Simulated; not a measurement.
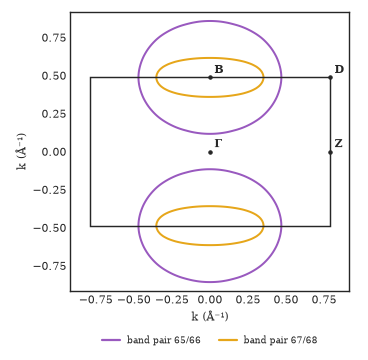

Constant-energy contours of one free-standing PdCl$_{2}$ layer cut from the bulk crystal (space group of the slab cell P2_1/c), 0.30 eV above the conduction-band minimum (one colour a band).

Computed with DFT PBE, spin-orbit coupling, plane waves, PAW; levels and slopes on a k mesh at the converged density. Non-magnetic. With an inversion centre and no moment every band is doubly degenerate; a pair is shown and named once. k mesh for the levels: 22×14×1. The geometry was not relaxed. The cell comes from a database of computed structures, not from a measurement.

Masses come from a second pass at points close to the extrema; at the energies drawn a band may no longer be parabolic.

> Where are the valleys, how many are there, and what are their masses?

Band pair 65/66 forms the conduction edge; band pair 67/68 begins 0.03 eV higher (at B). The surfaces also take in B, where this band lies 0.03 eV above its edge, so they needn't be separate pockets. Within this energy: two equivalent minima on the B–Γ line, principal masses 0.53 and 1.73 mₑ.

> And the gap?

The gap is indirect, 0.92 eV at this level of theory (semilocal functionals give gaps that are too small, and can reorder valleys that lie close).

The run behind this (6 atoms in its input) took 15 min of wall time on 2 threads of Arm Neoverse V2, with a peak memory of 2.9 GiB. The command was `dft run input.yaml --threads 2 --pin off --max-ram 5120MiB --backend cpu --events-out ev --progress --plain --runs-dir out`. The host was shared, so the time is rough. The program was a development build.
